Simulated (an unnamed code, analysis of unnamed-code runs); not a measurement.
# Charge state 0 of V_Cl in SrClF (P4/nmm)

Aim: the structure, spin and electronic states of V_Cl in SrClF (P4/nmm) with charge 0. The model is a cell of 24 host atoms with 1 Cl taken out.

Program: the unnamed code. Level of theory: plane-wave PAW DFT, LDA; relaxation and single points of a defect supercell. Results are calculated unless marked as measured.

**1. The structure**

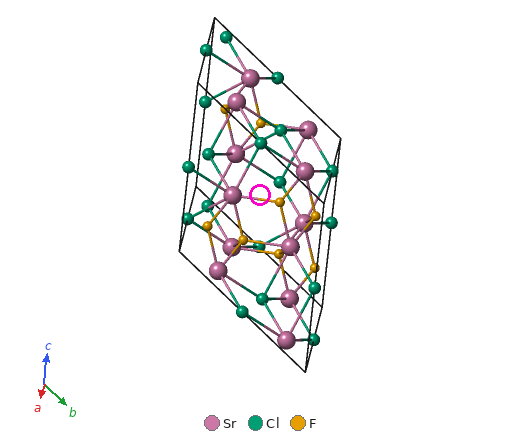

Start, viewed slightly off an axis; strontium pink, chlorine teal, fluorine orange. A ring marks the centre wherever it is empty. Some periodic images of atoms are drawn too.

The cell holds 23 atoms: 8 Sr, 7 Cl and 8 F. Cell: a = 8.860 Å, b = 8.860 Å, c = 8.860 Å, α = 126.1°, β = 126.1°, γ = 79.8°. It derives from SrClF (space group P4/nmm). Nearest the centre at fractional (0.322, 0.572, 0.250): Sr5 at 3.00 Å, Sr1 at 3.03 Å, Sr2 at 3.03 Å, Sr3 at 3.03 Å, Sr4 at 3.03 Å, F22 at 3.15 Å, F17 at 3.15 Å, F23 at 3.15 Å.

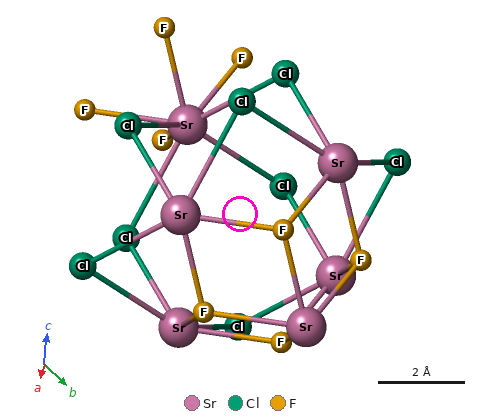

The atoms within 5 Å of the centre. A ring marks the centre wherever it is empty.

Screening for the image-charge correction: ε∞ = (3.08, 3.08, 3.02), ε0 = (7.75, 7.75, 7.61), computed on the host (DFPT, PBEsol, on the LDA cell), and a cell off the functional's own equilibrium shifts the ionic part.

The cell's shortest repeat is 8.0 Å.

The total moment is held at 1 μB.

**2. Geometry, LDA**

Random displacements of about 0.08 Å break the site symmetry at the start, so that the relaxation can reach a distorted minimum if there is one. Forces are taken at the zone centre alone. The electron count is odd, so at least one spin is unpaired; this run locks the moment at 1 μB.

Contents of q0_M1.relax_smeared/input.yaml:

```yaml
crystal:
  lattice:
    - [-4.01812889, 4.01812889, 6.79821378]
    - [4.01812889, -4.01812889, 6.79821378]
    - [4.01812889, 4.01812889, -6.79821378]
  atoms:
    - { symbol: Sr, position: [0.14902938, 0.39902938, 0.75] }
    - { symbol: Sr, position: [0.14902938, 0.89902938, 0.25] }
    - { symbol: Sr, position: [0.64902938, 0.39902938, 0.25] }
    - { symbol: Sr, position: [0.64902938, 0.89902938, 0.75] }
    - { symbol: Sr, position: [0.10097062, 0.35097062, 0.25] }
    - { symbol: Sr, position: [0.10097062, 0.85097062, 0.75] }
    - { symbol: Sr, position: [0.60097062, 0.35097062, 0.75] }
    - { symbol: Sr, position: [0.60097062, 0.85097062, 0.25] }
    - { symbol: Cl, position: [0.32194763, 0.07194763, 0.75] }
    - { symbol: Cl, position: [0.32194763, 0.57194763, 0.25] }
    - { symbol: Cl, position: [0.82194763, 0.07194763, 0.25] }
    - { symbol: Cl, position: [0.82194763, 0.57194763, 0.75] }
    - { symbol: Cl, position: [0.42805237, 0.17805237, 0.25] }
    - { symbol: Cl, position: [0.42805237, 0.67805237, 0.75] }
    - { symbol: Cl, position: [0.92805237, 0.17805237, 0.75] }
    - { symbol: Cl, position: [0.92805237, 0.67805237, 0.25] }
    - { symbol: F, position: [0.25, 0.25, 0.5] }
    - { symbol: F, position: [0.25, 0.75, 0.0] }
    - { symbol: F, position: [0.75, 0.25, 0.0] }
    - { symbol: F, position: [0.75, 0.75, 0.5] }
    - { symbol: F, position: [0.0, 0.0, 0.0] }
    - { symbol: F, position: [0.0, 0.5, 0.5] }
    - { symbol: F, position: [0.5, 0.0, 0.5] }
    - { symbol: F, position: [0.5, 0.5, 0.0] }
  supercell: [1, 1, 1]
  defects: [{ vacancy: 9 }]
basis:
  ecutwfc: 420
  xc_grid: 2
hamiltonian:
  xc: lda
kpoints:
  mp_grid: { grid: [1, 1, 1] }
magnetization:
  spin_polarized: true
  initial_magnetization: 1
  spin_locking: { lock_magnetization: hard }
scf:
  occupations: { method: fermi_dirac, width: 0.01 }
  max_iter: 100
output:
  forces: true
  charged_corrections: { epsilon: [3.08, 3.08, 3.02], static_epsilon: [7.75, 7.75, 7.61] }
relax:
  f_tol: 0.01
  max_steps: 80
  random_displacement: { amplitude: 0.08, seed: 8 }
checkpoint:
  write: "../q0_M1.relax_smeared.run"
  compress: false
  write_wavefunctions: true
  write_every: 100000
```

Launch:

```
$ dft run input.yaml --threads 4 --pin off --max-ram 7536MiB --backend cpu --events-out ev --progress --plain --runs-dir out
```

Numbers of over 12 decimals in the logs are rounded to 6 here.

What it wrote:

```text
[... repeated set-up lines and file paths are left out, and long positions are rounded to six places ...]
Engine: dft, x86_64-unknown-linux-gnu
Pseudopotentials: kind: paw
Pseudopotential: Sr, paw, valence charge 10, recommended cutoff 420 eV (normal), Sr.paw
Pseudopotential: Cl, paw, valence charge 7, recommended cutoff 420 eV (normal), Cl.paw
Pseudopotential: F, paw, valence charge 7, recommended cutoff 420 eV (normal), F.paw
Functional definition: SPW92
  exchange = slater_x
  correlation = pw_c
Crystal: 23 atoms, lattice volume = 439.038 Å³
Basis set: ecut = 420 eV, 8603 PW (Γ), exchange–correlation on 120×120×120 points (8 copies of the dense FFT grid, shifted against one another)
Bands: 116, of which v1, the nominal top of the filled ones, is band 93 counted from 1 (92 counted from 0)
Symmetry: 1 space group operations
k-points: 1
Non-local potential: Sr, projectors of the file, l = 0: 3, l = 1: 2, l = 2: 2
Non-local potential: Cl, projectors of the file, l = 0: 2, l = 1: 2, l = 2: 2
Non-local potential: F, projectors of the file, l = 0: 2, l = 1: 2, l = 2: 1
PAW form: soft (Blöchl's): semilocal exchange-correlation on the pseudo side does not see the compensation charge
PAW frozen core: Sr, regenerated for the run's functional, and the local potential with it (the file was generated under x = pbe(κ = 0.804, μ = 0.219515), c = pbe(β = 0.066725))
PAW frozen core: Cl, regenerated for the run's functional, and the local potential with it (the file was generated under x = pbe(κ = 0.804, μ = 0.219515), c = pbe(β = 0.066725))
PAW frozen core: F, regenerated for the run's functional, and the local potential with it (the file was generated under x = pbe(κ = 0.804, μ = 0.219515), c = pbe(β = 0.066725))
PAW one-centre angular grid: Sr, 110 points (default); XC on 64 Gauss nodes
PAW one-centre angular grid: Cl, 110 points (default); XC on 64 Gauss nodes
PAW one-centre angular grid: F, 110 points (default); XC on 64 Gauss nodes
Initial density: superposition of atomic densities (chi_scale 0.1, normalization cell, long waves kept (reshape's long-wave potential 0.19 eV rms))
Starting moments: Σ|m| = 1 μB on 23 of 23 sites
Initial wavefunctions: pseudopotential atomic-orbital guess
Functional: x = slater, c = lda
SCF iter   1: F=—  HF=-41296.474660 eV  |F-HF|=—  |Δ(HF+E_count)|=         —  Δρ=8.54e-2 (↑8.54e-2 ↓8.32e-2)  dr2=1.26e2  dr2_m=3.76e-2  M=1.000 μB ∫|m|=1.026 μB  β_m=0.30  ethr=3.10e-3  ⟨swp⟩=10.0  Hψ=1378  notcnv=0  defer=16
preconditioner: auto → Resta (q_TF=auto, 2.362 Å⁻¹)  ε∞=3.7  [insulator: Δε(μ)=0.752 eV  Ē_g=14.079 eV  σ=0.010 eV  W_gap=1.00  n_scr=88 (ndim 8)  ℏωp=23.0 eV  f_vac=0.003  D(μ)=0.00/eV (n_scr^D=0)  ε∞_Penn≈3.7]
spin=Collinear: Resta preconditioning applied to the charge; magnetization (m = ρ↑ − ρ↓) channel mixes plain (no charge-response kernel on spin).
SCF iter   2: F=—  HF=-41270.440726 eV  |F-HF|=—  |Δ(HF+E_count)|=    2.60e1  Δρ=1.83e-2 (↑1.83e-2 ↓1.82e-2)  dr2=1.19e1  dr2_m=2.35e-2  M=1.000 μB ∫|m|=1.018 μB  β_m=0.34  ethr=3.10e-3  ⟨swp⟩=4.0  Hψ=554  notcnv=0  defer=36
SCF iter   3: F=—  HF=-41267.487917 eV  |F-HF|=—  |Δ(HF+E_count)|=    2.95e0  Δρ=1.13e-2 (↑1.07e-2 ↓1.13e-2)  dr2=4.03e0  dr2_m=1.01e-2  M=1.000 μB ∫|m|=1.017 μB  β_m=0.59  ethr=3.10e-3  ⟨swp⟩=3.0  Hψ=381  notcnv=0  defer=36
SCF iter   4: F=—  HF=-41265.925252 eV  |F-HF|=—  |Δ(HF+E_count)|=    1.56e0  Δρ=3.89e-3 (↑3.89e-3 ↓3.81e-3)  dr2=1.61e-1  dr2_m=1.80e-4  M=1.000 μB ∫|m|=1.034 μB  β_m=0.72  ethr=2.18e-3  ⟨swp⟩=5.0  Hψ=415  notcnv=0  defer=36
SCF iter   5: F=—  HF=-41265.918805 eV  |F-HF|=—  |Δ(HF+E_count)|=   6.45e-3  Δρ=2.49e-3 (↑2.47e-3 ↓2.49e-3)  dr2=6.35e-2  dr2_m=7.06e-5  M=1.000 μB ∫|m|=1.030 μB  β_m=0.65  ethr=8.69e-5  ⟨swp⟩=4.0  Hψ=462  notcnv=0  defer=36
SCF iter   6: F=—  HF=-41265.904738 eV  |F-HF|=—  |Δ(HF+E_count)|=   1.41e-2  Δρ=3.13e-4 (↑3.13e-4 ↓3.01e-4)  dr2=2.01e-3  dr2_m=2.39e-5  M=1.000 μB ∫|m|=1.030 μB  β_m=0.68  ethr=3.43e-5  ⟨swp⟩=4.0  Hψ=385  notcnv=0  defer=36
SCF iter   7: F=—  HF=-41265.906461 eV  |F-HF|=—  |Δ(HF+E_count)|=   1.72e-3  Δρ=1.21e-4 (↑1.21e-4 ↓1.15e-4)  dr2=1.94e-4  dr2_m=2.82e-6  M=1.000 μB ∫|m|=1.031 μB  β_m=0.84  ethr=1.09e-6  ⟨swp⟩=3.0  Hψ=394  notcnv=0  defer=36
SCF iter   8: F=—  HF=-41265.906760 eV  |F-HF|=—  |Δ(HF+E_count)|=   2.99e-4  Δρ=7.14e-5 (↑7.13e-5 ↓7.14e-5)  dr2=5.67e-5  dr2_m=3.04e-8  M=1.000 μB ∫|m|=1.031 μB  β_m=0.71  ethr=1.05e-7  ⟨swp⟩=2.5  Hψ=374  notcnv=0  defer=36
SCF iter   9: F=—  HF=-41265.906749 eV  |F-HF|=—  |Δ(HF+E_count)|=   1.18e-5  Δρ=1.68e-5 (↑1.66e-5 ↓1.68e-5)  dr2=5.04e-6  dr2_m=2.38e-8  M=1.000 μB ∫|m|=1.031 μB  β_m=0.75  ethr=3.06e-8  ⟨swp⟩=2.0  Hψ=364  notcnv=0  defer=36
SCF iter  10: F=-41265.906749 eV  HF=-41265.906749 eV  |F-HF|=4.46e-8  |Δ(HF+E_count)|=   5.42e-7  Δρ=4.20e-6 (↑3.72e-6 ↓4.20e-6)  dr2=4.02e-7  dr2_m=3.04e-9  M=1.000 μB ∫|m|=1.031 μB  ethr=1.35e-9  ⟨swp⟩=4.5  Hψ=686  notcnv=0
SCF 1 converged in 10 iterations: F = -41265.906749 eV  dr2 = 4.02e-7
  greatest PAW one-centre occupation: 0.987 electrons in one spin orbital (limit 2), on the Sr atom at site 7 (counted from 0), in its partial waves of l = 0
relax step   1: F+E_penalty+E_count = -41265.90674917 eV  Δ(F+E_penalty+E_count) = +0.000e0 eV  max|allowed force component| = 8.317e-1 eV/Å  Δτ_max = 0.0000 Å  (10 SCF iters, dr2 threshold 2.50e-6 eV, accepted)
[... the SCF cycles and remarks between the steps are left out from here to the last step ...]
relax step   2: F+E_penalty+E_count = -41266.03214835 eV  Δ(F+E_penalty+E_count) = -1.254e-1 eV  max|allowed force component| = 8.658e-1 eV/Å  Δτ_max = 0.1871 Å  (7 SCF iters, dr2 threshold 4.32e-5 eV, accepted)
relax step   3: F+E_penalty+E_count = -41266.33769391 eV  Δ(F+E_penalty+E_count) = -3.055e-1 eV  max|allowed force component| = 2.762e-2 eV/Å  Δτ_max = 0.0960 Å  (7 SCF iters, dr2 threshold 4.68e-5 eV, accepted)
relax step   4: F+E_penalty+E_count = -41266.33769574 eV  Δ(F+E_penalty+E_count) = -1.827e-6 eV  max|allowed force component| = 2.737e-2 eV/Å  Δτ_max = 0.0000 Å  (4 SCF iters, accepted)
SCF iter   1: F=—  HF=-41266.337499 eV  |F-HF|=—  |Δ(HF+E_count)|=         —  Δρ=2.07e-4 (↑2.07e-4 ↓1.97e-4)  dr2=6.90e-4  dr2_m=1.34e-6  M=1.000 μB ∫|m|=1.032 μB  β_m=0.30  ethr=5.80e-6  ⟨swp⟩=7.0  Hψ=587  notcnv=0  defer=31
SCF iter   2: F=—  HF=-41266.337325 eV  |F-HF|=—  |Δ(HF+E_count)|=   1.74e-4  Δρ=1.36e-4 (↑1.36e-4 ↓1.30e-4)  dr2=3.08e-4  dr2_m=6.73e-7  M=1.000 μB ∫|m|=1.032 μB  β_m=0.58  ethr=3.73e-7  ⟨swp⟩=2.5  Hψ=400  notcnv=0  defer=31
SCF iter   3: F=—  HF=-41266.337173 eV  |F-HF|=—  |Δ(HF+E_count)|=   1.52e-4  Δρ=2.49e-5 (↑2.49e-5 ↓2.40e-5)  dr2=6.59e-6  dr2_m=1.47e-8  M=1.000 μB ∫|m|=1.032 μB  β_m=0.62  ethr=1.66e-7  ⟨swp⟩=2.0  Hψ=352  notcnv=0  defer=31
SCF iter   4: F=—  HF=-41266.338198 eV  |F-HF|=—  |Δ(HF+E_count)|=   1.03e-3  Δρ=1.01e-5 (↑1.01e-5 ↓9.78e-6)  dr2=1.15e-6  dr2_m=1.98e-9  M=1.000 μB ∫|m|=1.032 μB  β_m=0.71  ethr=3.56e-9  ⟨swp⟩=2.0  Hψ=370  notcnv=0  defer=31
SCF iter   5: F=—  HF=-41266.338198 eV  |F-HF|=—  |Δ(HF+E_count)|=   1.83e-7  Δρ=4.64e-6 (↑4.64e-6 ↓4.63e-6)  dr2=2.35e-7  dr2_m=1.18e-10  M=1.000 μB ∫|m|=1.032 μB  β_m=0.63  ethr=6.20e-10  ⟨swp⟩=2.0  Hψ=374  notcnv=0  defer=31
SCF iter   6: F=-41266.338198 eV  HF=-41266.338198 eV  |F-HF|=1.93e-9  |Δ(HF+E_count)|=   5.61e-8  Δρ=1.17e-6 (↑1.17e-6 ↓1.16e-6)  dr2=1.74e-8  dr2_m=5.40e-11  M=1.000 μB ∫|m|=1.032 μB  ethr=5.41e-11  ⟨swp⟩=4.0  Hψ=685  notcnv=0
SCF 5 converged in 6 iterations: F = -41266.338198 eV  dr2 = 1.74e-8
relax step   5: F+E_penalty+E_count = -41266.33819813 eV  Δ(F+E_penalty+E_count) = -5.024e-4 eV  max|allowed force component| = 4.033e-3 eV/Å  Δτ_max = 0.0055 Å  (6 SCF iters, accepted)
NSCF: frozen V_eff on 1 k-points
the band table was solved once a step of the walk had ended and its energy, with any forces and stress, was formed, with the checks that follow a solve (1267 applications of the Hamiltonian). They found nothing against the state; [...]
SCF converged after 6 iterations
Stability checked in part: among states of this total moment the steps that led to this state did not find it unstable. No probe was made; neither looks for a lower state of another moment (fixed_total_moment; see scf.lower_state_search)
Magnetization: 1.0000 μB (93.0000 up, 92.0000 down)
Absolute magnetization: 1.0316 μB (∫|ρ↑−ρ↓|, with the PAW one-centre terms)
Spin contamination: 0.0006 ħ² per cell (⟨S²⟩ above its minimum at these occupations)
Per-site moments (μB) at R_I (Å): [(0.012408, 1.002416), (0.012413, 1.002367), (0.012417, 1.002460), [... 20 left out ...]
Free energy (F): -41266.338198 eV
Harris-Foulkes:  -41266.338198 eV  (|F-HF|=1.93e-9)
Internal energy: -41266.338198 eV  (E = F + TS)
E sigma→0 (E₀):  -41266.338198 eV
Fermi energy:    9.362535 (↑ 9.664466, ↓ 7.173908) eV
--- Per-component energies (eV) ---
  E_band       = -954.119784
  E_kinetic    = 4757.902054
  E_local      = -12460.902203  (includes V_loc(G=0)·N_el)
  E_nonlocal   = 2467.975449
  E_hartree    = 4063.097045
  E_xc         = -2753.484940
  E_vxc        = -2972.668937  (∫ρ·V_xc dr)
  E_paw        = -26655.062753  (= ΣΔE_a)
  E_vpaw       = -872.637071  (= ΣTr[D̂ρ^β])
  E_aug_tail   = 0.016967  (compensation charges beyond the density's cutoff)
  E_ewald      = -10690.472356
  E_core_change = 4.592539  (= ΣΔE_core)
  E_smearing   = -0.000000  (= −TS)
  E_closure    = -0.000000  (closes the sum)
  Σ components = -41266.338198   (vs F -41266.338198, Δ=0.00e0)
--- Forces (eV/Å), atoms counted from 1 ---
  atom   1  Sr     0.00029449     0.00038234    -0.00202395
  atom   2  Sr     0.00048603    -0.00052120    -0.00162062
  atom   3  Sr     0.00002491     0.00013225    -0.00109420
  atom   4  Sr    -0.00047605    -0.00011872    -0.00202477
  atom   5  Sr    -0.00038706     0.00002721     0.00403130
  atom   6  Sr     0.00060872     0.00001591     0.00218926
  atom   7  Sr    -0.00014995    -0.00051843     0.00158681
  atom   8  Sr    -0.00056570    -0.00025930     0.00303741
  atom   9  Cl    -0.00066088    -0.00051469    -0.00085101
  atom  10  Cl    -0.00010992     0.00003198     0.00140882
  atom  11  Cl     0.00019123    -0.00045441    -0.00201124
  atom  12  Cl    -0.00055457     0.00037912     0.00098133
  atom  13  Cl     0.00039668     0.00008226     0.00115428
  atom  14  Cl    -0.00004178     0.00020088     0.00026137
  atom  15  Cl    -0.00055420    -0.00034923     0.00002077
  atom  16  F      0.00027925     0.00046534    -0.00078535
  atom  17  F      0.00027303     0.00014823    -0.00024296
  atom  18  F     -0.00013827    -0.00015266    -0.00095888
  atom  19  F     -0.00006096     0.00007429    -0.00070601
  atom  20  F     -0.00010846     0.00009538    -0.00099599
  atom  21  F      0.00055970    -0.00016969    -0.00091463
  atom  22  F      0.00043158     0.00023673    -0.00014757
  atom  23  F      0.00019103     0.00069531    -0.00032882
  max |Σ_I F_I| component: 9.11e-5 eV/Å
--- Band table (eV) ---
  k-point 0 ↑: bands = ["-26.8515", "-26.8091", "-26.8006", "-26.7833", [... 108 left out ...] "13.2693", "13.3307", "13.3309", "13.6425"]
  k-point 0 ↓: bands = ["-26.8425", "-26.8067", "-26.7892", "-26.7748", [... 108 left out ...] "13.3111", "13.3882", "13.3885", "13.6893"]
--- Relaxed structure (5 steps of the walk, 5 accepted, 0 SCFs on fresh bases) ---
  F+E_penalty+E_count = -41266.33819813 eV   max|allowed force component| = 4.033e-3 eV/Å
  atoms:
    - { symbol: Sr, position: [0.147529, 0.397512, 0.746549] }
    - { symbol: Sr, position: [0.147552, 0.900012, 0.249083] }
    - { symbol: Sr, position: [0.650002, 0.397525, 0.249075] }
    - { symbol: Sr, position: [0.650043, 0.900048, 0.751606] }
    - { symbol: Sr, position: [0.101717, 0.351721, 0.249080] }
    - { symbol: Sr, position: [0.101151, 0.851133, 0.749066] }
    - { symbol: Sr, position: [0.601180, 0.351174, 0.749099] }
    - { symbol: Sr, position: [0.600337, 0.850341, 0.249096] }
    - { symbol: Cl, position: [0.321501, 0.071495, 0.749156] }
    - { symbol: Cl, position: [0.820029, 0.070043, 0.249064] }
    - { symbol: Cl, position: [0.821523, 0.571490, 0.749102] }
    - { symbol: Cl, position: [0.426565, 0.181613, 0.249113] }
    - { symbol: Cl, position: [0.426575, 0.676542, 0.744044] }
    - { symbol: Cl, position: [0.931586, 0.181597, 0.754077] }
    - { symbol: Cl, position: [0.931629, 0.676632, 0.249132] }
    - { symbol: F, position: [0.251195, 0.250424, 0.499806] }
    - { symbol: F, position: [0.250734, 0.748202, 0.001577] }
    - { symbol: F, position: [0.749709, 0.250474, -0.001654] }
    - { symbol: F, position: [0.745705, 0.748219, 0.496564] }
    - { symbol: F, position: [0.000456, -0.000292, -0.001667] }
    - { symbol: F, position: [0.000441, 0.501173, 0.499794] }
    - { symbol: F, position: [0.498217, -0.004308, 0.496569] }
    - { symbol: F, position: [0.498209, 0.500727, 0.001573] }
```

Elapsed: 7.2 s, on 4 threads of AMD EPYC 9R14 (Zen 4), shared host; peak memory 0.7 GiB; 26 s of CPU time.

Step by step:

```csv
step,energy less that of the first step (eV),largest force component (eV/Å)
1,0.0000,0.8317
2,-0.1254,0.8658
3,-0.4309,0.0276
4,-0.4309,0.0274
5,-0.4314,0.0040
```

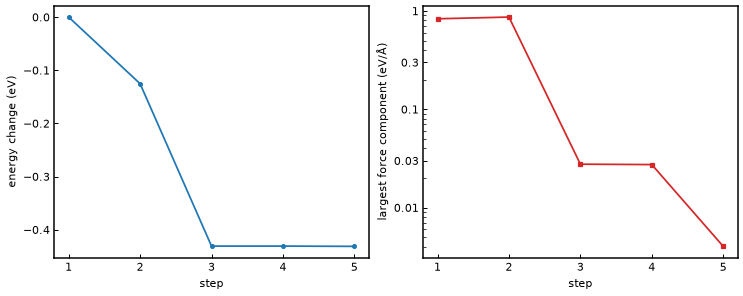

Energy and largest force along the relaxation.

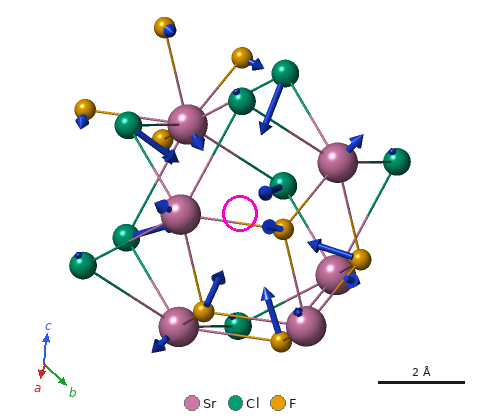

Displacements in the relaxation from the typed sites near the centre, exaggerated, the mean shift taken out; the longest in the cell stands for 0.03 Å. A ring marks the centre wherever it is empty.

The atoms that moved most (Å, from the sites as typed, ahead of the random displacement, the mean shift of all atoms taken out):

| atom | dx | dy | dz | length |
| --- | --- | --- | --- | --- |
| Cl12 | 0.020 | -0.020 | 0.017 | 0.033 |
| Cl13 | -0.020 | -0.020 | 0.017 | 0.033 |
| Cl15 | -0.020 | 0.020 | 0.017 | 0.033 |
| Cl14 | 0.020 | 0.020 | 0.017 | 0.033 |
| F22 | -0.020 | 0.000 | -0.022 | 0.030 |
| F19 | 0.000 | -0.020 | -0.022 | 0.030 |
| F17 | 0.000 | 0.020 | -0.022 | 0.030 |
| F23 | 0.020 | 0.000 | -0.021 | 0.029 |

Final coordinates:

```xyz
23
Lattice="-4.0181 4.0181 6.7982 4.0181 -4.0181 6.7982 4.0181 4.0181 -6.7982" Properties=species:S:1:pos:R:3 pbc="T T T"
Sr    4.0042    1.9953   -1.3699
Sr    4.0243   -2.0226    5.4282
Sr   -0.0137    2.0153    5.4280
Sr    4.0246    2.0155    5.4283
Sr    2.0054   -0.0037    1.3893
Sr    6.0234   -0.0037    1.3815
Sr    2.0054    4.0145    1.3818
Sr    2.0054   -0.0036    8.1686
Cl    2.0056    4.0148   -2.4212
Cl   -2.0128    4.0143    4.3577
Cl    2.0053    4.0147    4.3774
Cl    0.0167    1.9852    2.4410
Cl    3.9941    1.9853    2.4411
Cl    0.0164    6.0435    2.4413
Cl   -0.0236    2.0257    9.2397
F     2.0052    2.0114    0.0123
F     2.0052   -1.9926    6.7803
F    -2.0126    1.9993    6.8107
F     2.0054    1.9852    6.7803
F    -0.0097   -0.0037    0.0124
F     4.0202   -0.0038    0.0124
F    -0.0239    4.0145   -0.0181
F     0.0164   -0.0038    6.7803
```

The largest force component ends at 0.0040 eV/Å, within the tolerance of 0.01 eV/Å. The energy fell by 0.43 eV, counted from the randomly displaced start.

Neighbours of the ideal centre at the end:

```
atom  distance (Å)
 Sr5         2.988
 Sr4         3.038
 Sr2         3.042
 Sr3         3.043
 Sr1         3.048
 F22         3.117
 F19         3.117
 F17         3.122
 F23         3.122
```

(Continued in part 2 of 2.)

[Logs are printed without paths, hosts, clocks, repeated set-up lines and the standing remarks that a program may print on its own settings, such as how far it seeks lower states.]

[Hosts, paths, dates, database ids (printed as entryN), source tags and the programs' standing remarks are cut or masked in the printed files.]

[A defect's name tells the site on which it was built; relaxed atoms can leave that site.]

[For some hosts the program warned that the k-mesh of the response run may be too coarse for force constants and the static dielectric constant; such warnings are not shown here.]
